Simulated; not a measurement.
In doubt: one-shot GW on d or f shells is unsure, so the values of those runs are not to be relied on.

Two G0W0 runs on CdCu2GeSe4 (I-42m).

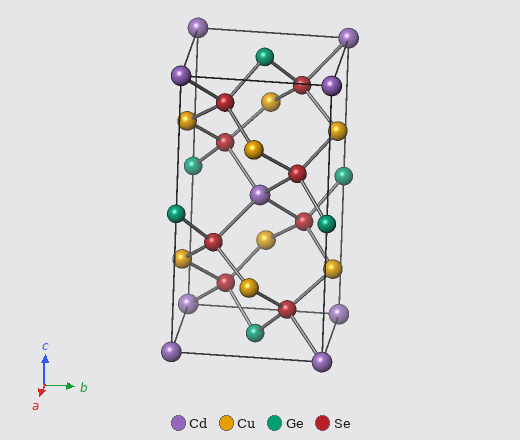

The structure (cadmium purple, copper orange, germanium teal, selenium red). Bonds to atoms that aren't drawn are left out. Some periodic images of atoms are drawn too.

```xyz
8
Lattice="-2.8741 2.8741 5.5267 2.8741 -2.8741 5.5267 2.8741 2.8741 -5.5267" Properties=species:S:1:pos:R:3 pbc="T T T"
Cd    0.0000    0.0000    0.0000
Cu    2.8741    0.0000    2.7633
Cu    0.0000    2.8741    2.7633
Ge    0.0000    0.0000    5.5267
Se    1.5549    1.5549    1.4778
Se   -1.3192    1.3192    4.0488
Se    1.3192    1.3192    7.0045
Se    1.3192   -1.3192    4.0488
```

The cell and positions come from the Crystallography Open Database and are kept as given unless a step says otherwise.

The first (start r2SCAN, 4×4×4 mesh, 919 empty bands, screening to 170 eV, PAW set soft_1 files; 1 × NVIDIA GB200 (shared by 2 runs) with 24 threads of Arm Neoverse V2, shared host) gave, on its mesh: starting gap 0.24 eV, G0W0 gap 0.33 eV, RPA ε∞ (mean) 88.02, 96 s.

The second gave: starting gap 0.24 eV, G0W0 gap 0.44 eV, RPA ε∞ (mean) 88.04, 28 s.

Question: What was changed in the input? Choose among start, files, mesh, bands and cutoff, frequency model or another key.

Changed: empty bands from 919 to 427 and screening cutoff (eV) from 170.0 to 102. The starting gap stayed, which rules out the functional and points to the GW step. Other changes could give like numbers; this is the one that was made.

Limits: not at the basis limit; mesh may overstate the screening; d shell near the gap, gap tends to lie low; no spin-orbit coupling; coarse k mesh.

[Paths, hosts, dates, memory and timing lines, banners, echoed tables and standing remarks are left out of the program output.]

[Logs are printed without paths, hosts, clocks, repeated set-up lines and the standing remarks that a program may print on its own settings, such as how far it seeks lower states.]

[Runs of the session that timed out or met a known fault of the program may be left out.]

[Cells called generated may have been cut or substituted from an entry of the Crystallography Open Database or the Materials Project.]

[Hosts, paths, dates, database ids (printed as entryN), source tags and the programs' standing remarks are cut or masked in the printed files.]
